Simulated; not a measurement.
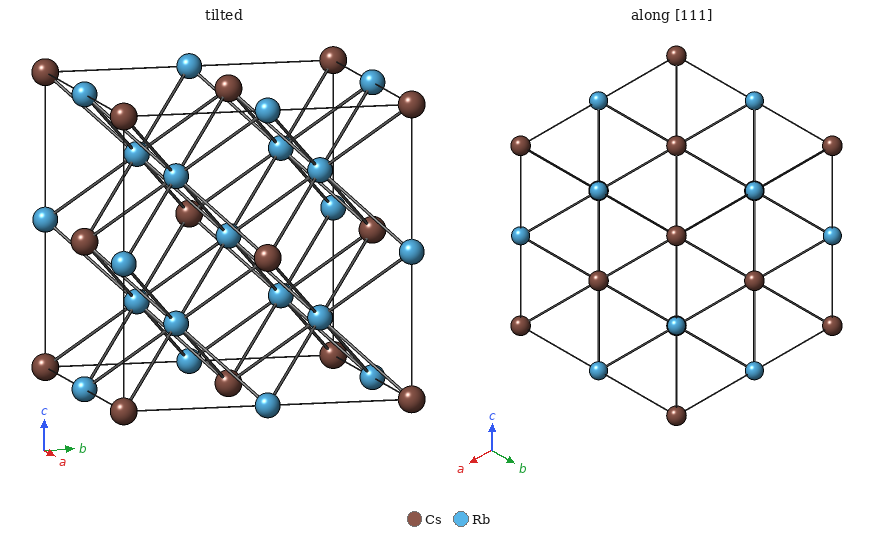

Ball-and-stick representation of a periodic structure, projected slightly off an axis and along [111]. The outline marks the conventional unit cell. Cell: a = 11.810 Å, b = 11.810 Å, c = 11.810 Å, α = 90.00°, β = 90.00°, γ = 90.00°.

What is this?

- The structure is one of CsRb3.
- Space group Fm-3m (No. 225), lattice face-centred cubic.
- The prototype is D0₃ (BiF₃ or Fe₃Al type).
- In the cell are 4 Cs, 12 Rb, which makes 4 formula units.
- About every Cs there are eight Rb in a cubic arrangement at about 5.1 Å. Rb takes two kinds of site: 8c with four Cs and four Rb in a cubic arrangement (about 5.1 Å to Cs, 5.1 Å to Rb); 4b with eight Rb in a cubic arrangement at about 5.1 Å.
- The bonds build a three-dimensional framework.

The structure comes from a structure listed in the Materials Project. The cell was then strained or its atoms displaced on purpose. The program was used for an electronic-structure calculation on it.

The PBEsol single point behind this (4 atoms in its input) needed 9.1 s of wall time on one thread (processor not recorded). The program was a development build.
